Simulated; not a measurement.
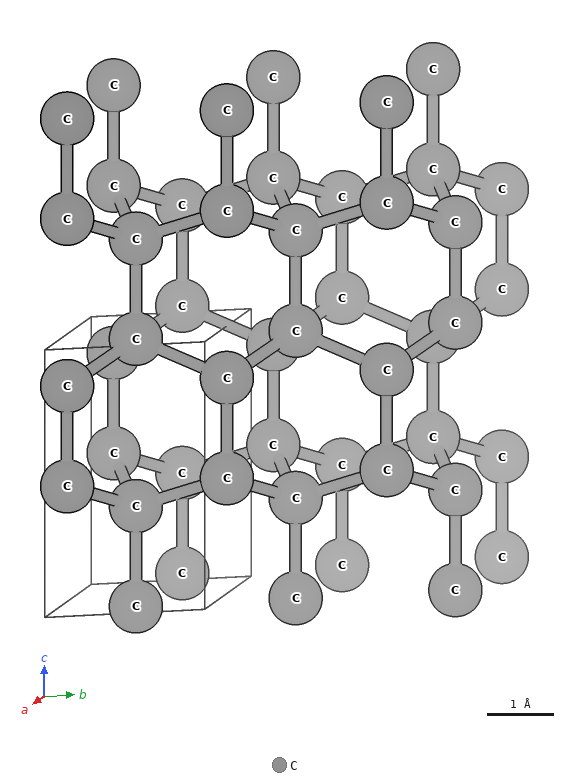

*The input geometry (ball-and-stick view of the cell of the calculation, repeated 2 × 3 × 2, seen slightly off an axis). An atom can appear more than once, as a periodic image.*

Near neighbours in the periodic cell (some may lie outside the picture): C has 4 C at 1.54 to 1.57 Å.

## C: phonon calculation

C (P6₃/mmc, 4 atoms in the cell), computed with DFT, PBEsol, all-electron LAPW, scalar-relativistic; harmonic phonons by finite displacements, no spin polarisation.

The structure derives from an entry of the Crystallography Open Database. It belongs to a series of runs on one base structure; here: volume scaled by 1.015.

**Input**
```yaml
crystal:
  lattice:
    - [2.51125023214, 0.0, 0.0]
    - [-1.25562511607, 2.17480649629, 0.0]
    - [0.0, 0.0, 4.18152034145]
  atoms:
    - { symbol: C, position: [0.333333333333, 0.666666666667, 0.062738532652] }
    - { symbol: C, position: [0.666666666667, 0.333333333333, 0.562738532652] }
    - { symbol: C, position: [0.333333333333, 0.666666666667, 0.437261467348] }
    - { symbol: C, position: [0.666666666667, 0.333333333333, 0.937261467348] }
kpoints:
  mp_grid: { grid: [8, 8, 4] }
scf:
  occupations: { method: fixed }
hamiltonian:
  xc: pbesol
  pseudopotentials: { kind: all_electron, lapw: { basis_error: 0.001 } }
phonons:
  supercell: [1, 1, 1]
```

Machine: 1 thread of AMD EPYC (Zen 3), 32 GiB of memory available, shared host.

Command:
```bash
dft run input.yaml --threads 1 --pin off --max-ram 3072MiB --backend cpu --events-out ev --progress --plain --runs-dir out
```

**Log**
```
LAPW: plane waves up to 11.194 Å⁻¹, error target 1.0e-3 eV per atom; small_component_spin mean_spin; C in spheres of 0.748 Å, 6 of its electrons in bands, Dirac shells [] (how accurate: hamiltonian.pseudopotentials.lapw.basis_error, Limitations)
Engine: dft, x86_64-unknown-linux-gnu
Pseudopotentials: kind: all_electron
Pseudopotential: C, LAPW, valence charge 6, lapw/all_electron/scalar/gaussian/C, Koelling and Harmon's equation, gaussian nucleus
Functional definition: PBEsol
  exchange = pbesol_x
  correlation = pbesol_c
davidson cushion auto → on  (no smearing: the cushion is to keep the highest requested band from converging to the state above it; pin scf.eigensolver.cushion to override)
Crystal: 4 atoms, lattice volume = 22.837 Å³
Basis set: ecut = 477.41926241891093 eV, 549 PW (Γ), exchange–correlation at level 2
Bands: 16, of which v1, the nominal top of the filled ones, is band 12 counted from 1 (11 counted from 0)
Symmetry: 24 space group operations
k-points: 30 of 256
Non-local potential: C, projectors of the file, none
Initial density: superposition of atomic densities (chi_scale 0.1, normalization cell)
Initial wavefunctions: plane waves of lowest kinetic energy (no species holds an atomic orbital)
Functional: x = pbesol(κ = 0.804, μ = 0.12345679012345678), c = pbesol(β = 0.046)
iter 1 solved again at ethr=1.23e-2 eV; its pass at ethr=1.00e-1 eV (dr2=2.95e0 eV) is discarded
SCF iter   1: F=—  HF=-4131.643056 eV  |F-HF|=—  |Δ(HF+E_count)|=         —  Δρ=1.34e-1  dr2=2.97e0  ethr=1.23e-2  ⟨swp⟩=2.1  Hψ=3543  notcnv=0
preconditioner: auto → none  [insulator: Δε(μ)=4.701 eV  Ē_g=16.994 eV  n_scr=2 (ndim 8)  ℏωp=31.1 eV  f_vac=0.000  ε∞_Penn≈4.3]
SCF iter   2: F=—  HF=-4130.439875 eV  |F-HF|=—  |Δ(HF+E_count)|=    1.20e0  Δρ=5.23e-2  dr2=4.10e-1  ethr=1.23e-2  ⟨swp⟩=3.0  Hψ=1286  notcnv=0
iter 3 solved again at ethr=4.82e-6 eV; its pass at ethr=1.71e-3 eV (dr2=1.16e-3 eV) is discarded
SCF iter   3: F=—  HF=-4130.290784 eV  |F-HF|=—  |Δ(HF+E_count)|=   1.49e-1  Δρ=4.17e-3  dr2=1.16e-3  ethr=4.82e-6  ⟨swp⟩=3.1  Hψ=2689  notcnv=0
SCF iter   4: F=—  HF=-4130.290846 eV  |F-HF|=—  |Δ(HF+E_count)|=   6.20e-5  Δρ=3.03e-4  dr2=8.13e-6  ethr=4.82e-6  ⟨swp⟩=3.0  Hψ=1273  notcnv=0
SCF iter   5: F=—  HF=-4130.290849 eV  |F-HF|=—  |Δ(HF+E_count)|=   3.15e-6  Δρ=2.13e-5  dr2=3.72e-8  ethr=3.39e-8  ⟨swp⟩=3.2  Hψ=1467  notcnv=0
SCF iter   6: F=-4130.290849 eV  HF=-4130.290849 eV  |F-HF|=8.52e-10  |Δ(HF+E_count)|=   3.36e-8  Δρ=2.68e-6  dr2=5.75e-10  ethr=1.55e-10  ⟨swp⟩=3.7  Hψ=1524  notcnv=0  defer=1
SCF 1 converged in 6 iterations: F = -4130.290849 eV  dr2 = 5.75e-10
Symmetry: 2 space group operations
k-points: 78 of 256 (time reversal used)
Initial density: handed on by an earlier stage of this run
Initial wavefunctions: plane waves of lowest kinetic energy (no species holds an atomic orbital; no wavefunctions were taken with the density)
iter 1 solved again at ethr=1.88e-6 eV; its pass at ethr=1.00e-1 eV (dr2=4.50e-4 eV) is discarded
SCF iter   1: F=—  HF=-4130.289017 eV  |F-HF|=—  |Δ(HF+E_count)|=         —  Δρ=1.84e-3  dr2=4.36e-4  ethr=1.88e-6  ⟨swp⟩=5.0  Hψ=11418  notcnv=0
preconditioner: auto → none  [insulator: Δε(μ)=3.357 eV  Ē_g=16.802 eV  n_scr=2 (ndim 8)  ℏωp=31.1 eV  f_vac=0.000  ε∞_Penn≈4.4]
SCF iter   2: F=—  HF=-4130.288865 eV  |F-HF|=—  |Δ(HF+E_count)|=   1.52e-4  Δρ=7.76e-4  dr2=7.39e-5  ethr=1.82e-6  ⟨swp⟩=3.0  Hψ=3692  notcnv=0
SCF iter   3: F=—  HF=-4130.288849 eV  |F-HF|=—  |Δ(HF+E_count)|=   1.57e-5  Δρ=3.42e-4  dr2=2.37e-5  ethr=3.08e-7  ⟨swp⟩=3.0  Hψ=3931  notcnv=0
iter 4 solved again at ethr=1.62e-9 eV; its pass at ethr=9.89e-8 eV (dr2=3.89e-7 eV) is discarded
SCF iter   4: F=—  HF=-4130.288843 eV  |F-HF|=—  |Δ(HF+E_count)|=   6.43e-6  Δρ=7.32e-5  dr2=3.90e-7  ethr=1.62e-9  ⟨swp⟩=2.2  Hψ=6523  notcnv=0
SCF iter   5: F=—  HF=-4130.288843 eV  |F-HF|=—  |Δ(HF+E_count)|=   7.44e-9  Δρ=7.98e-6  dr2=1.63e-8  ethr=1.62e-9  ⟨swp⟩=2.9  Hψ=3237  notcnv=0
SCF iter   6: F=-4130.288843 eV  HF=-4130.288843 eV  |F-HF|=6.91e-11  |Δ(HF+E_count)|=   5.24e-9  Δρ=2.59e-6  dr2=6.26e-10  ethr=6.81e-11  ⟨swp⟩=3.2  Hψ=4042  notcnv=0
SCF 2 converged in 6 iterations: F = -4130.288843 eV  dr2 = 6.26e-10
iter 1 solved again at ethr=1.90e-6 eV; its pass at ethr=1.00e-1 eV (dr2=4.55e-4 eV) is discarded
SCF iter   1: F=—  HF=-4130.289035 eV  |F-HF|=—  |Δ(HF+E_count)|=         —  Δρ=1.84e-3  dr2=4.32e-4  ethr=1.90e-6  ⟨swp⟩=5.1  Hψ=11410  notcnv=0
preconditioner: auto → none  [insulator: Δε(μ)=3.482 eV  Ē_g=16.801 eV  n_scr=2 (ndim 8)  ℏωp=31.1 eV  f_vac=0.000  ε∞_Penn≈4.4]
SCF iter   2: F=—  HF=-4130.288884 eV  |F-HF|=—  |Δ(HF+E_count)|=   1.52e-4  Δρ=7.74e-4  dr2=7.23e-5  ethr=1.80e-6  ⟨swp⟩=3.0  Hψ=3684  notcnv=0
SCF iter   3: F=—  HF=-4130.288868 eV  |F-HF|=—  |Δ(HF+E_count)|=   1.53e-5  Δρ=3.37e-4  dr2=2.34e-5  ethr=3.01e-7  ⟨swp⟩=3.0  Hψ=3937  notcnv=0
iter 4 solved again at ethr=1.61e-9 eV; its pass at ethr=9.73e-8 eV (dr2=3.87e-7 eV) is discarded
SCF iter   4: F=—  HF=-4130.288862 eV  |F-HF|=—  |Δ(HF+E_count)|=   6.37e-6  Δρ=7.28e-5  dr2=3.88e-7  ethr=1.61e-9  ⟨swp⟩=2.2  Hψ=6521  notcnv=0
SCF iter   5: F=—  HF=-4130.288862 eV  |F-HF|=—  |Δ(HF+E_count)|=   7.23e-9  Δρ=8.96e-6  dr2=2.15e-8  ethr=1.61e-9  ⟨swp⟩=3.0  Hψ=3317  notcnv=0
SCF iter   6: F=-4130.288862 eV  HF=-4130.288862 eV  |F-HF|=7.28e-11  |Δ(HF+E_count)|=   7.35e-9  Δρ=2.74e-6  dr2=6.23e-10  ethr=8.94e-11  ⟨swp⟩=3.1  Hψ=4023  notcnv=0
SCF 3 converged in 6 iterations: F = -4130.288862 eV  dr2 = 6.23e-10
SCF converged after 6 iterations
Free energy (F): -4130.290849 eV
Harris-Foulkes:  -4130.290849 eV  (|F-HF|=8.52e-10)
Internal energy: -4130.290849 eV  (E = F + TS)
E sigma→0 (E₀):  -4130.290849 eV
Fermi energy:    13.770347 eV
--- Per-component energies (eV) ---
  E_band       = -1935.306620
  E_kinetic    = 4110.213070
  E_xc         = -572.826629
  E_electrostatic = -7667.677290  (all electrons and nuclei)
  E_smearing   = -0.000000  (= −TS)
  E_closure    = 0.000000  (closes the sum)
  E_atoms      = -4091.869433  (free atoms, spherical and without spin; not in F)
  Σ components = -4130.290849   (vs F -4130.290849, Δ=0.00e0)
  Basis errors (estimates in eV, not in F): energy 6.4e-4 per atom: plane waves 6.0e-4 (3.9e-4 summed), levels above the bands 0.0e0, relativity 5.9e-9, radial functions 3.8e-5, core shells 0.0e0; eigenvalues (radial functions only) 7.6e-7; not estimated: angular momenta, meshes, grids; target (lapw.basis_error) 1.0e-3; muffin-tin radii C 0.748 Å
--- Forces (eV/Å), atoms counted from 1 ---
  atom   1  C     -0.00000000    -0.00000000    -0.00196533
  atom   2  C      0.00000000     0.00000000    -0.00196533
  atom   3  C     -0.00000000    -0.00000000     0.00196533
  atom   4  C     -0.00000000     0.00000000     0.00196533
  max |Σ_I F_I| component: 9.25e-18 eV/Å
--- Band table (eV; the first three rows and the last of 30) ---
  k-point 0: bands = ["-250.9704", "-250.9679", "-250.9611", "-250.9586", "-7.9647", "-2.3832", "0.0699", "10.6987", "10.6987", "13.2888", "13.7703", "13.7703", "18.6805", "18.6805", "19.0360", "21.8106"]
  k-point 1: bands = ["-250.9701", "-250.9684", "-250.9606", "-250.9589", "-7.5442", "-4.2869", "2.6856", "10.8963", "11.0250", "11.0250", "13.1103", "13.1103", "19.4180", "19.4180", "20.2282", "21.7307"]
  k-point 2: bands = ["-250.9693", "-250.9693", "-250.9597", "-250.9597", "-6.2954", "-6.2954", "6.7303", "6.7303", "11.9285", "11.9285", "11.9285", "11.9285", "20.9472", "20.9472", "20.9472", "20.9472"]
  k-point 29: bands = ["-250.9659", "-250.9659", "-250.9631", "-250.9631", "-0.2200", "-0.2200", "1.3714", "1.3714", "4.8752", "4.8752", "9.4214", "9.4214", "20.8619", "20.8619", "22.9683", "22.9683"]
--- Phonons: 2 displaced members + reference (amplitude 0.01 Å, Σ member SCF iterations 12) ---
  symmetry images taken by strict's conditions (phonons.symmetry_images: auto; settled by no image being taken that strict refuses)
  ASR residual: 1.376e-3 → 0.000e0 eV/Å²; symmetrization residual: 3.553e-14 eV/Å²
  largest component of a force at the reference: 2.0e-3 eV/Å
  ASR residual per site (eV/Å²): 1.38e-3 1.38e-3 1.38e-3 1.38e-3
  Γ frequencies (cm⁻¹): 0.00 0.00 0.00 521.52 521.52 1037.89 1179.78 1179.78 1231.17 1261.55 1291.49 1291.49
  density of states and harmonic sums: on the 28×28×15 q-mesh, interpolated from the force constants of a 1×1×1 supercell (no non-analytic term)
  largest difference from the sums on the solved wave vectors: F 9.14e-2 eV, S 3.09e-4 and C_V 2.54e-4 eV/K
  zero-point energy: 0.681339 eV/cell   skipped modes (ω ≤ 0): 3   left out of the sums: 2.13e-5 of the cell's modes: C_V's classical limit lies that fraction below 3 k_B per atom; for a crystal, a wire or a layer, F and S can be off by more, and a phonons.interpolated_qmesh denser along its periods is the remedy for the sampling
```

**Summary**

- outcome: converged
- space group (tolerance 0.01 Å): P6₃/mmc (194)
- electrons in bands (core shells apart): 24
- free energy: −4130.2908 eV
- Fermi energy: 13.770 eV
- gap on the k-point mesh: 3.48 eV
- largest force (length of the vector): 0.002 eV/Å
- wall time: 38 s
- peak memory: 0.35 GiB
